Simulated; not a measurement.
# A series of single points on MgO2

System: MgO2 (P1, 3 atoms in the cell).
Method: DFT LDA, scalar-relativistic, plane waves, PAW, no spin polarisation.

The 5 runs differ only in the geometry, by a shift of atoms along one path in a fixed cell. The shift s is measured from run 3: Mg1 moves along the Cartesian direction (0.00, 0.00, 1.00). The structure derives from a Materials Project entry.

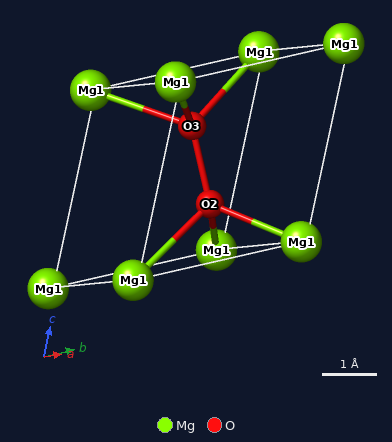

Figure 1. The structure of run 3 (ball-and-stick view of the cell of the calculation, set on other vectors, seen at an oblique angle; atoms are numbered from 1 in the order of the input).

## Input of run 3
```yaml
crystal:
  lattice:
    - [1.604761016, 0.9265092046, 3.4939788749]
    - [-1.604761016, 0.9265092046, 3.4939788749]
    - [0.0, -1.8530184092, 3.4939788749]
  atoms:
    - { symbol: Mg, position: [-0.0347514384, 0.0093116199, 0.0254398185] }
    - { symbol: O, position: [0.428786, 0.428786, 0.428786] }
    - { symbol: O, position: [0.571214, 0.571214, 0.571214] }
basis:
  ecutwfc: 420
kpoints:
  mp_grid: { grid: [12, 12, 12] }
hamiltonian:
  xc: lda
scf:
  occupations: { method: fermi_dirac, width: 0.02 }
output:
  forces: true
  stress: true
  eigenvalues: true
```

Command:
```bash
dft run input.yaml --threads 1 --pin off --max-ram 2560MiB --backend cpu --events-out ev --progress --plain --runs-dir out
```

Lattice vectors (Å) and fractional positions of run 3:
```
   1.604761    0.926509    3.493979
  -1.604761    0.926509    3.493979
   0.000000   -1.853018    3.493979
Mg -0.034751  0.009312  0.025440
O   0.428786  0.428786  0.428786
O   0.571214  0.571214  0.571214
```

Run 2 differs from it as follows:
```diff
-    - { symbol: Mg, position: [-0.0347514384, 0.0093116199, 0.0254398185] }
+    - { symbol: Mg, position: [-0.0442916602, -0.0002286019, 0.0158995968] }
```

## Results, with one run withheld

| run | shift s of Mg1 (Å) | free energy per atom, from the lowest run given (meV) | pressure (GPa) | gap on the mesh (eV) | force along the path (eV/Å) |
| --- | --- | --- | --- | --- | --- |
| 1 | −0.2000 | 41.73 | −7.86 | 2.14 | 1.222 |
| 2 | −0.1000 | ? | ? | ? | ? |
| 3 | 0.0000 | 0.00 | −9.48 | 2.19 | −0.011 |
| 4 | 0.1000 | 11.22 | −9.05 | 2.17 | −0.658 |
| 5 | 0.2000 | 43.16 | −7.82 | 2.13 | −1.244 |

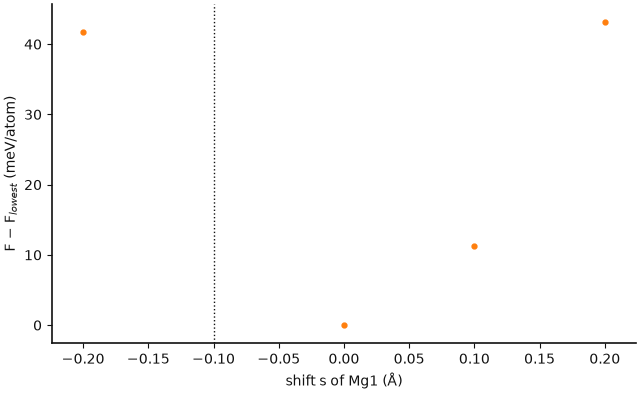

Figure 2. Free energy per atom of the runs given; the dotted line marks run 2.

Estimate the energy of run 2 from the others.

A quadratic polynomial in the coordinate, fitted to the 4 runs given, misses them by at most 0.15 meV per atom. With x = s − 0.0250, it reads F = 0.86536 + 56.7 x + 1058.8 x² (meV per atom). At run 2 it gives 10.32 meV per atom, and the run itself gives 10.51. The slope of the fit gives a force −dF/ds of 0.624 eV/Å along the path (summed over the atoms that move), and the printed forces give 0.636 eV/Å. The fit has its minimum at s = −0.0018 Å. The gap on the mesh lies between 2.13 eV (run 5) and 2.19 eV (run 3); run 2 has 2.18 eV. These are gaps of this functional on this mesh, which can miss the band edges; they aren't the measured gap.

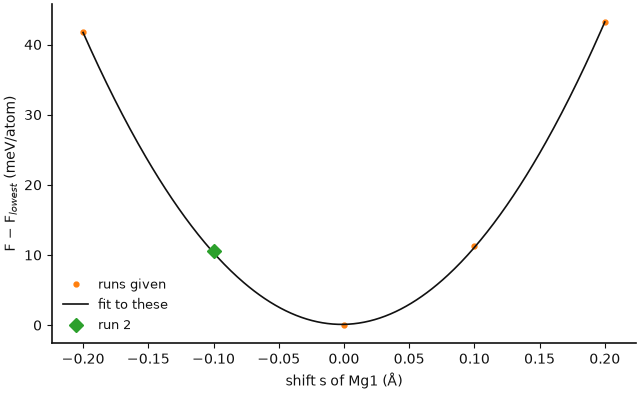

Figure 3. The fit and the withheld run.

## Output, shortened to warnings, some set-up lines, iterations and results (run 2)
```
Basis set: ecut = 420 eV, 617 PW (Γ)
Symmetry: 1 space group operations
k-points: 868 of 1728 (time reversal used)
Initial density: superposition of atomic densities (neutral atoms: chi_scale 0, normalization atom), corrected by the library's trained network
[...]
SCF iter   1: F=—  HF=-3012.062930 eV  |F-HF|=—  |Δ(HF+E_count)|=         —  Δρ=1.67e-2  dr2=8.30e-2  ethr=1.77e-3  ⟨swp⟩=6.2  Hψ=69309  notcnv=0
SCF iter   2: F=—  HF=-3012.037110 eV  |F-HF|=—  |Δ(HF+E_count)|=   2.58e-2  Δρ=7.55e-3  dr2=8.20e-3  ethr=3.77e-4  ⟨swp⟩=2.2  Hψ=27735  notcnv=0
SCF iter   3: F=—  HF=-3012.033901 eV  |F-HF|=—  |Δ(HF+E_count)|=   3.21e-3  Δρ=1.94e-3  dr2=5.09e-4  ethr=3.73e-5  ⟨swp⟩=2.5  Hψ=22229  notcnv=0
SCF iter   4: F=—  HF=-3012.033711 eV  |F-HF|=—  |Δ(HF+E_count)|=   1.90e-4  Δρ=9.35e-4  dr2=1.99e-4  ethr=2.31e-6  ⟨swp⟩=2.0  Hψ=22794  notcnv=0
SCF iter   5: F=—  HF=-3012.033667 eV  |F-HF|=—  |Δ(HF+E_count)|=   4.35e-5  Δρ=2.55e-4  dr2=1.00e-5  ethr=9.04e-7  ⟨swp⟩=2.1  Hψ=17068  notcnv=0
SCF iter   6: F=—  HF=-3012.033666 eV  |F-HF|=—  |Δ(HF+E_count)|=   1.19e-6  Δρ=4.34e-5  dr2=2.65e-7  ethr=4.55e-8  ⟨swp⟩=2.6  Hψ=21756  notcnv=0
SCF iter   7: F=-3012.033666 eV  HF=-3012.033666 eV  |F-HF|=1.64e-9  |Δ(HF+E_count)|=   4.79e-8  Δρ=6.03e-6  dr2=4.34e-9  ethr=4.55e-10  ⟨swp⟩=5.0  Hψ=55070  notcnv=0
SCF 1 converged in 7 iterations: F = -3012.033666 eV  dr2 = 4.34e-9
SCF converged after 7 iterations
Free energy (F): -3012.033666 eV
Harris-Foulkes:  -3012.033666 eV  (|F-HF|=1.64e-9)
Internal energy: -3012.033666 eV  (E = F + TS)
E sigma→0 (E₀):  -3012.033666 eV
Fermi energy:    7.155594 eV
--- Per-component energies (eV) ---
  E_band       = -359.607059
  E_kinetic    = 423.671108
  E_local      = -2146.791462  (includes V_loc(G=0)·N_el)
  E_nonlocal   = 196.053158
  E_hartree    = 745.761956
  E_xc         = -173.530813
  E_vxc        = -223.564255  (∫ρ·V_xc dr)
  E_paw        = -564.307428  (= ΣΔE_a)
  E_vpaw       = -100.502890  (= ΣTr[D̂ρ^β])
  E_aug_tail   = 0.004978  (compensation charges beyond the density's cutoff)
  E_ewald      = -1493.239485
  E_core_change = 0.344322  (= ΣΔE_core)
  E_smearing   = -0.000000  (= −TS)
  E_closure    = -0.000000  (closes the sum)
  Σ components = -3012.033666   (vs F -3012.033666, Δ=0.00e0)
--- Forces (eV/Å), atoms counted from 1 ---
  atom   1  Mg     0.47109521     0.51612717     0.63611082
  atom   2  O     -0.21854238    -0.17168532     0.19370066
  atom   3  O     -0.25255052    -0.34443987    -0.82976804
  max |Σ_I F_I| component: 4.34e-5 eV/Å
--- Stress (GPa, compression-positive) ---
       -8.167992      -0.592903       0.035655
       -0.592903      -6.356535       0.688098
        0.035656       0.688099     -12.682424
  P = ⅓ Tr σ = -9.0690 GPa (-90.690 kbar)
```

Time and hardware: 5 timed runs behind this (LDA single point; inputs of 3 atoms) needed 38 to 45 s of wall time each (median 41 s), on one thread of Arm Neoverse V1. The hosts were shared, so the times are rough. The program was a development build.
